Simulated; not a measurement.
# TiAl: normal modes and further scans, part 2 of 2

This session takes TiAl and sets out to compute the harmonic modes and trace the energy along mode 4.

DFT PBE, scalar-relativistic, plane waves, PAW. Earlier steps stand in the parts before.

### Step 10. Point x = 0.175 Å

input.yaml reads:

```yaml
crystal:
  lattice:
    - [-2.8220914054, 0.0, 0.0]
    - [0.0, 2.8220914054, 4.076765125]
    - [0.0, 2.8220914054, -4.076765125]
  atoms:
    - { symbol: Ti, position: [1.0, 0.5214630957, 0.4785369043] }
    - { symbol: Ti, position: [1.0, -0.0214630957, 0.0214630957] }
    - { symbol: Al, position: [0.5, 0.4756671338, -0.0243328662] }
    - { symbol: Al, position: [0.5, 0.0243328662, 0.5243328662] }
basis:
  ecutwfc: 420
kpoints:
  mp_grid: { grid: [22, 14, 14] }
hamiltonian:
  xc: pbe
scf:
  occupations: { method: gaussian, width: 0.15 }
output:
  forces: true
  stress: true
  eigenvalues: true
```

Launch:

```console
$ dft run input.yaml --threads 2 --pin off --max-ram 5120MiB --backend cpu --events-out ev --progress --plain --runs-dir out
```

The log of the run, shortened:

```text
[...]
SCF converged after 6 iterations
Free energy (F): -6075.795250 eV
[...]
E sigma→0 (E₀):  -6075.774092 eV
Entropy (-TS):   -0.042316 eV (-10.579 meV/atom)
Fermi energy:    10.968633 eV
[...]
--- Forces (eV/Å), atoms counted from 1 ---
  atom   1  Ti     0.00000000     0.00000000    -0.74012039
  atom   2  Ti     0.00000000     0.00000000     0.74012039
  atom   3  Al     0.00000000     0.49906933     0.00000000
  atom   4  Al     0.00000000    -0.49906933     0.00000000
[...]
--- Stress (GPa, compression-positive) ---
       -1.060658       0.000000       0.000000
        0.000000       5.562056       0.000000
        0.000000       0.000000      -2.307023
  P = ⅓ Tr σ = 0.7315 GPa (7.315 kbar)
--- Band table (eV; the first three rows and the last of 684) ---
  k-point 0: bands = ["-45.6499", "-45.5952", "-22.0889", "-22.0193", "-21.9918", "-21.6533", "-21.6168", "-21.5769", "1.9030", "6.1071", "7.9966", "9.1978", "9.6271", "9.8215", "10.1643", "10.2597", "12.7731", "12.9682", "12.9955"]
[...]
```

It took 58 s on 2 threads of Intel Xeon at 2.50GHz (Skylake/Cascade Lake), shared host; peak memory 0.9 GiB.

### Step 11. Changed: occupations.method fermi_dirac, occupations.width 0.2

input.yaml: that of step 10 with these lines changed.

```diff
@@ -17,6 +17,6 @@
 scf:
-  occupations: { method: gaussian, width: 0.15 }
+  occupations: { method: fermi_dirac, width: 0.2 }
 output:
   forces: true
+  eigenvalues: true
   stress: true
-  eigenvalues: true
```

Launch:

```console
$ dft run input.yaml --threads 2 --pin off --max-ram 5120MiB --backend cpu --events-out ev --progress --plain --runs-dir out
```

The log of the run, shortened:

```text
Warning: RAYON_NUM_THREADS=2 ignored (pool sized by the plan → 2); use --threads N
band count auto-derived: 20 (N_el = 30.0; filled up to band 15; 19 by the electrons, moments and atoms)
[...]
Pseudopotentials: kind: paw
Pseudopotential: Ti, paw, valence charge 12, recommended cutoff 420 eV (normal), Ti.paw
Pseudopotential: Al, paw, valence charge 3, recommended cutoff 420 eV (normal), Al.paw
Functional definition: PBE
[...]
Crystal: 4 atoms, lattice volume = 64.936 Å³
Basis set: ecut = 420 eV, 1289 PW (Γ), exchange–correlation on 40×72×72 points (8 copies of the dense FFT grid, shifted against one another)
Bands: 20, of which v1, the nominal top of the filled ones, is band 15 counted from 1 (14 counted from 0)
Symmetry: 8 space group operations
Space group: Cmmm (ITA 65), of the structure as read, at distance tolerance 4.0e-5 Å
k-points: 684 of 4312
[...]
SCF iter   1: F=—  HF=-6076.012888 eV  |F-HF|=—  |Δ(HF+E_count)|=         —  Δρ=2.49e-3  dr2=4.21e-3  ethr=1.77e-3  ⟨swp⟩=5.3  Hψ=138658  notcnv=0
[...]
SCF iter   6: F=-6076.012474 eV  HF=-6076.012474 eV  |F-HF|=1.05e-9  |Δ(HF+E_count)|=   8.14e-9  Δρ=1.89e-6  dr2=1.89e-9  ethr=1.32e-10  ⟨swp⟩=2.0  Hψ=50306  notcnv=0
[...]
SCF converged after 6 iterations
Free energy (F): -6076.012474 eV
[...]
E sigma→0 (E₀):  -6075.781446 eV
Entropy (-TS):   -0.462056 eV (-115.514 meV/atom)
Fermi energy:    11.010147 eV
[...]
--- Forces (eV/Å), atoms counted from 1 ---
  atom   1  Ti     0.00000000     0.00000000    -0.71371328
  atom   2  Ti     0.00000000     0.00000000     0.71371328
  atom   3  Al     0.00000000     0.52032270     0.00000000
  atom   4  Al     0.00000000    -0.52032270     0.00000000
[...]
--- Stress (GPa, compression-positive) ---
       -0.373472       0.000000       0.000000
        0.000000       5.692434       0.000000
        0.000000       0.000000      -1.714156
  P = ⅓ Tr σ = 1.2016 GPa (12.016 kbar)
--- Band table (eV; the first three rows and the last of 684) ---
[... band rows left out ...]
[...]
```

Run time: 84 s. Hardware: 2 threads of Intel Xeon at 2.50GHz (Skylake/Cascade Lake), shared host; peak memory 1 GiB.

| run | ending | energy change | pressure (GPa) | gap (eV) | force (eV/Å) | cycles | time |
| --- | --- | --- | --- | --- | --- | --- | --- |
| step 10 | converged | 0 | 0.7 | 0.00 | 0.74 | 6 | 58 s |
| variant | converged | -1.8 meV/atom (σ→0) | 1.2 | 0.00 | 0.71 | 6 | 84 s |

Changing the smearing moves the energy by -1.8 meV/atom (σ→0 values), and the pressure goes from 0.7 to 1.2 GPa and the largest force goes from 0.74 to 0.71 eV/Å. Cost: 84 s against 58 s.

### Step 12. x = 0.125 Å

input.yaml reads:

```yaml
crystal:
  lattice:
    - [-2.8220914054, 0.0, 0.0]
    - [0.0, 2.8220914054, 4.076765125]
    - [0.0, 2.8220914054, -4.076765125]
  atoms:
    - { symbol: Ti, position: [1.0, 0.5153307826, 0.4846692174] }
    - { symbol: Ti, position: [1.0, -0.0153307826, 0.0153307826] }
    - { symbol: Al, position: [0.5, 0.4826193813, -0.0173806187] }
    - { symbol: Al, position: [0.5, 0.0173806187, 0.5173806187] }
basis:
  ecutwfc: 420
kpoints:
  mp_grid: { grid: [22, 14, 14] }
hamiltonian:
  xc: pbe
scf:
  occupations: { method: gaussian, width: 0.15 }
output:
  forces: true
  stress: true
  eigenvalues: true
```

Launch:

```console
$ dft run input.yaml --threads 2 --pin off --max-ram 5120MiB --backend cpu --events-out ev --progress --plain --runs-dir out
```

The log of the run, shortened:

```text
Warning: RAYON_NUM_THREADS=2 ignored (pool sized by the plan → 2); use --threads N
[...]
Pseudopotentials: kind: paw
Pseudopotential: Ti, paw, valence charge 12, recommended cutoff 420 eV (normal), Ti.paw
Pseudopotential: Al, paw, valence charge 3, recommended cutoff 420 eV (normal), Al.paw
Functional definition: PBE
[...]
Crystal: 4 atoms, lattice volume = 64.936 Å³
Basis set: ecut = 420 eV, 1289 PW (Γ), exchange–correlation on 40×72×72 points (8 copies of the dense FFT grid, shifted against one another)
Bands: 19, of which v1, the nominal top of the filled ones, is band 15 counted from 1 (14 counted from 0)
Symmetry: 8 space group operations
Space group: Cmmm (ITA 65), of the structure as read, at distance tolerance 4.0e-5 Å
k-points: 684 of 4312
[...]
SCF iter   1: F=—  HF=-6075.889492 eV  |F-HF|=—  |Δ(HF+E_count)|=         —  Δρ=3.26e-3  dr2=5.36e-3  ethr=1.77e-3  ⟨swp⟩=5.3  Hψ=60977  notcnv=0
[...]
SCF converged after 6 iterations
Free energy (F): -6075.889226 eV
[...]
E sigma→0 (E₀):  -6075.868201 eV
Entropy (-TS):   -0.042050 eV (-10.513 meV/atom)
Fermi energy:    10.971574 eV
[...]
--- Forces (eV/Å), atoms counted from 1 ---
  atom   1  Ti     0.00000000     0.00000000    -0.52800236
  atom   2  Ti     0.00000000     0.00000000     0.52800236
  atom   3  Al     0.00000000     0.29106063     0.00000000
  atom   4  Al     0.00000000    -0.29106063     0.00000000
[...]
--- Stress (GPa, compression-positive) ---
       -0.539753       0.000000       0.000000
        0.000000       2.814867       0.000000
        0.000000       0.000000      -1.195114
  P = ⅓ Tr σ = 0.3600 GPa (3.600 kbar)
--- Band table (eV; the first three rows and the last of 684) ---
  k-point 0: bands = ["-45.6386", "-45.5819", "-22.0788", "-22.0220", "-21.9856", "-21.6242", "-21.6038", "-21.5625", "1.9195", "6.0838", "8.0137", "9.1520", "9.7055", "9.8216", "10.1456", "10.3800", "12.6908", "12.7700", "13.0600"]
[...]
```

Wall time 58 s (2 threads of Intel Xeon at 2.50GHz (Skylake/Cascade Lake), shared host); peak memory 0.89 GiB.

### Step 13. At x = 0.075 Å

input.yaml reads:

```yaml
crystal:
  lattice:
    - [-2.8220914054, 0.0, 0.0]
    - [0.0, 2.8220914054, 4.076765125]
    - [0.0, 2.8220914054, -4.076765125]
  atoms:
    - { symbol: Ti, position: [1.0, 0.5091984696, 0.4908015304] }
    - { symbol: Ti, position: [1.0, -0.0091984696, 0.0091984696] }
    - { symbol: Al, position: [0.5, 0.4895716288, -0.0104283712] }
    - { symbol: Al, position: [0.5, 0.0104283712, 0.5104283712] }
basis:
  ecutwfc: 420
kpoints:
  mp_grid: { grid: [22, 14, 14] }
hamiltonian:
  xc: pbe
scf:
  occupations: { method: gaussian, width: 0.15 }
output:
  forces: true
  stress: true
  eigenvalues: true
```

Launch:

```console
$ dft run input.yaml --threads 2 --pin off --max-ram 5120MiB --backend cpu --events-out ev --progress --plain --runs-dir out
```

The log of the run, shortened:

```text
[...]
SCF converged after 6 iterations
Free energy (F): -6075.948122 eV
[...]
E sigma→0 (E₀):  -6075.927275 eV
Entropy (-TS):   -0.041693 eV (-10.423 meV/atom)
Fermi energy:    10.974681 eV
[...]
--- Forces (eV/Å), atoms counted from 1 ---
  atom   1  Ti     0.00000000     0.00000000    -0.31158075
  atom   2  Ti     0.00000000     0.00000000     0.31158075
  atom   3  Al     0.00000000     0.14928707     0.00000000
  atom   4  Al     0.00000000    -0.14928707     0.00000000
[...]
--- Stress (GPa, compression-positive) ---
       -0.160697       0.000000       0.000000
        0.000000       1.033218       0.000000
        0.000000       0.000000      -0.447435
  P = ⅓ Tr σ = 0.1417 GPa (1.417 kbar)
--- Band table (eV; the first three rows and the last of 684) ---
  k-point 0: bands = ["-45.6318", "-45.5736", "-22.0714", "-22.0261", "-21.9836", "-21.6037", "-21.5955", "-21.5534", "1.9307", "6.0677", "8.0257", "9.1203", "9.7517", "9.8216", "10.1332", "10.4965", "12.4745", "12.7685", "13.1069"]
[...]
```

It took 70 s on 2 threads of Intel Xeon at 2.50GHz (Skylake/Cascade Lake), shared host; peak memory 0.88 GiB.

### Step 14. Point x = 0.025 Å

input.yaml reads:

```yaml
crystal:
  lattice:
    - [-2.8220914054, 0.0, 0.0]
    - [0.0, 2.8220914054, 4.076765125]
    - [0.0, 2.8220914054, -4.076765125]
  atoms:
    - { symbol: Ti, position: [1.0, 0.5030661565, 0.4969338435] }
    - { symbol: Ti, position: [1.0, -0.0030661565, 0.0030661565] }
    - { symbol: Al, position: [0.5, 0.4965238763, -0.0034761237] }
    - { symbol: Al, position: [0.5, 0.0034761237, 0.5034761237] }
basis:
  ecutwfc: 420
kpoints:
  mp_grid: { grid: [22, 14, 14] }
hamiltonian:
  xc: pbe
scf:
  occupations: { method: gaussian, width: 0.15 }
output:
  forces: true
  stress: true
  eigenvalues: true
```

Launch:

```console
$ dft run input.yaml --threads 2 --pin off --max-ram 5120MiB --backend cpu --events-out ev --progress --plain --runs-dir out
```

The log of the run, shortened:

```text
Warning: RAYON_NUM_THREADS=2 ignored (pool sized by the plan → 2); use --threads N
[...]
Pseudopotentials: kind: paw
Pseudopotential: Ti, paw, valence charge 12, recommended cutoff 420 eV (normal), Ti.paw
Pseudopotential: Al, paw, valence charge 3, recommended cutoff 420 eV (normal), Al.paw
Functional definition: PBE
[...]
Crystal: 4 atoms, lattice volume = 64.936 Å³
Basis set: ecut = 420 eV, 1289 PW (Γ), exchange–correlation on 40×72×72 points (8 copies of the dense FFT grid, shifted against one another)
Bands: 19, of which v1, the nominal top of the filled ones, is band 15 counted from 1 (14 counted from 0)
Symmetry: 8 space group operations
Space group: Cmmm (ITA 65), of the structure as read, at distance tolerance 4.0e-5 Å
k-points: 684 of 4312
[...]
SCF iter   1: F=—  HF=-6075.976899 eV  |F-HF|=—  |Δ(HF+E_count)|=         —  Δρ=3.57e-3  dr2=6.57e-3  ethr=1.77e-3  ⟨swp⟩=5.3  Hψ=60873  notcnv=0
[...]
SCF converged after 6 iterations
Free energy (F): -6075.976224 eV
[...]
E sigma→0 (E₀):  -6075.955446 eV
Entropy (-TS):   -0.041556 eV (-10.389 meV/atom)
Fermi energy:    10.976802 eV
[...]
--- Forces (eV/Å), atoms counted from 1 ---
  atom   1  Ti     0.00000000     0.00000000    -0.10222288
  atom   2  Ti     0.00000000     0.00000000     0.10222288
  atom   3  Al     0.00000000     0.04559920     0.00000000
  atom   4  Al     0.00000000    -0.04559920     0.00000000
[...]
--- Stress (GPa, compression-positive) ---
        0.042387       0.000000       0.000000
        0.000000       0.167920       0.000000
        0.000000       0.000000      -0.082212
  P = ⅓ Tr σ = 0.0427 GPa (0.427 kbar)
--- Band table (eV; the first three rows and the last of 684) ---
  k-point 0: bands = ["-45.6286", "-45.5697", "-22.0673", "-22.0291", "-21.9836", "-21.5929", "-21.5917", "-21.5491", "1.9363", "6.0596", "8.0318", "9.1041", "9.7726", "9.8217", "10.1270", "10.5712", "12.3516", "12.7679", "13.1316"]
[...]
```

It took 75 s on 2 threads of Intel Xeon at 2.50GHz (Skylake/Cascade Lake), shared host; peak memory 0.9 GiB.

### Step 15. The scan collected

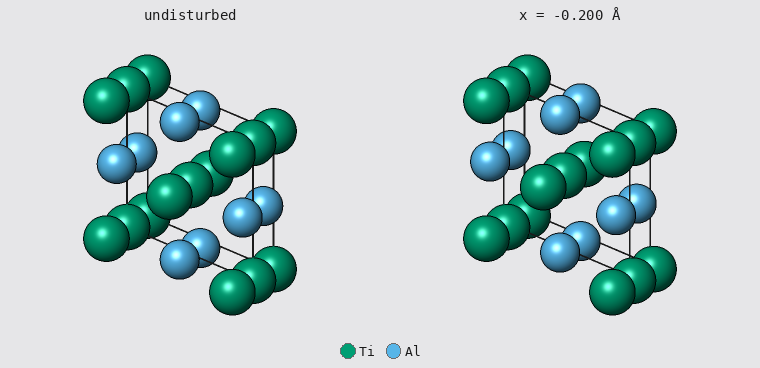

The undisturbed cell and the costliest point of the scan, at one scale, with neighbouring cells.

All points in order; energies are free energies above the reference cell:

| x (Å) | ΔE (meV/cell) | force along the mode (eV/Å) | pressure (GPa) |
| --- | --- | --- | --- |
| -0.200 | 246.2 | 2.683 | 1.0 |
| -0.100 | 56.9 | 1.174 | 0.2 |
| 0.000 | 0.0 | 0.000 | 0.0 |
| 0.025 | 3.4 | -0.276 | 0.0 |
| 0.050 | 13.9 | -0.560 | 0.1 |
| 0.075 | 31.5 | -0.858 | 0.1 |
| 0.125 | 90.4 | -1.513 | 0.4 |
| 0.150 | 132.7 | -1.875 | 0.5 |
| 0.175 | 184.4 | -2.264 | 0.7 |

Not run, since symmetry makes them alike: 0.200 repeats -0.200, -0.150 repeats 0.150, 0.100 repeats -0.100, -0.050 repeats 0.050. Energy, pressure and gap are the same there.

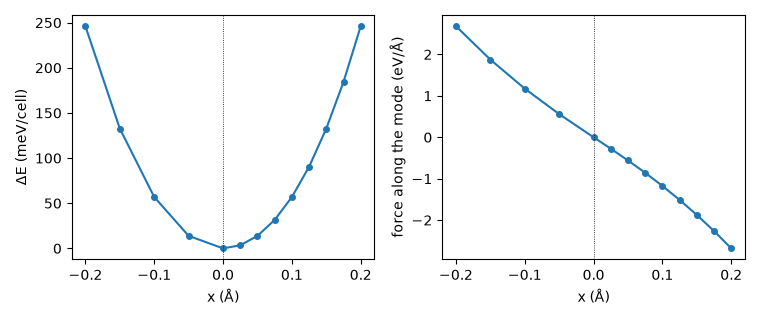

ΔE and force along the mode along the scan; points alike by symmetry are filled in.

### Step 16. Summary of results

What follows sums up all 2 parts.

```
                                                                                 quantity                                                                                                value
                                                                                    modes                                                                                12 from 0 to 324 cm⁻¹
                                     harmonic wavenumber of the mode (frozen normal mode)                                                                                             152 cm⁻¹
                  the same from the force at an amplitude of 0.025 Å (frozen normal mode)                                                                                             153 cm⁻¹
              step 3, run with dispersion d3bjatm, dr2_threshold 1.0e-06 (against step 2)                                              -442.1 meV/atom; the pressure goes from 0.0 to -4.1 GPa
step 11, run with occupations.method fermi_dirac, occupations.width 0.2 (against step 10)  -1.8 meV/atom; the pressure goes from 0.7 to 1.2 GPa; the largest force goes from 0.74 to 0.71 eV/Å
```

Normal modes: the cell is stable against its own zone-centre modes, which says nothing of other wave vectors. Frozen normal mode: the force at the smallest amplitude gives 153 cm⁻¹ against 152 cm⁻¹ from the phonon run, so the curve is close to a parabola there. The undisturbed cell stays the lowest of the sampled points.
